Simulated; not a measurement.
# ScAl₃: density of states by element and shell

ScAl₃, cubic, space group Pm3̄m (No. 221), a = 4.088 Å. Computed with PBEsol (a plane-wave cutoff of 420 eV and 10 × 10 × 10 k-points); the density of states was taken on 14 × 14 × 14 k-points. Zero is the Fermi level.

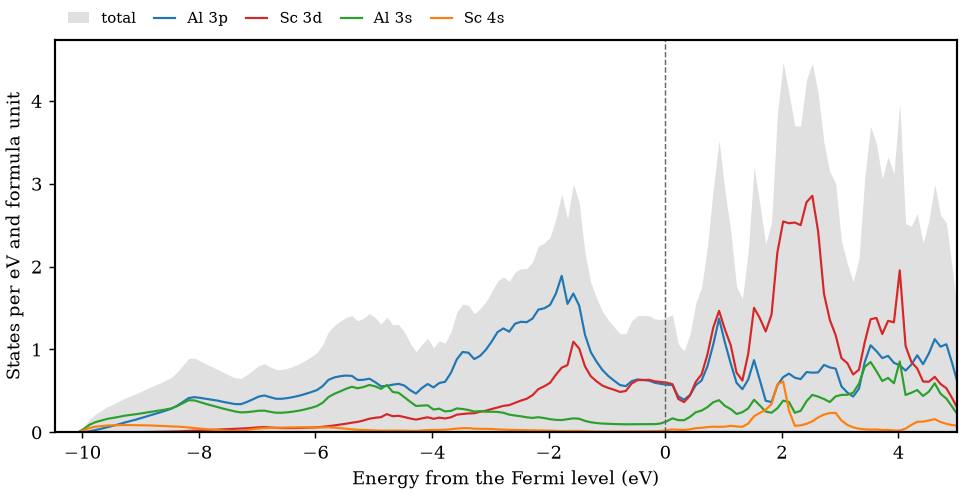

At the Fermi level the density of states is 1.4 states per eV and formula unit, a mix of Sc 3d (43 %) and Al 3p (42 %). From the Fermi level filled states run without a break down to −9.9 eV; the lowest 1 eV of this range is a mix of Al 3s (50 %), Al 3p (26 %) and Sc 4s (23 %). The tallest filled peak in the plot stands near −1.6 eV and is a mix of Al 3p (58 %) and Sc 3d (34 %).

Measured cost: 5.9 s on 2 threads of Arm Neoverse V2, shared host (SCF, bands and DOS, PBEsol, ScAl3, 4 atoms, k-mesh 10×10×10, cutoff 420 eV, dense mesh 14×14×14).
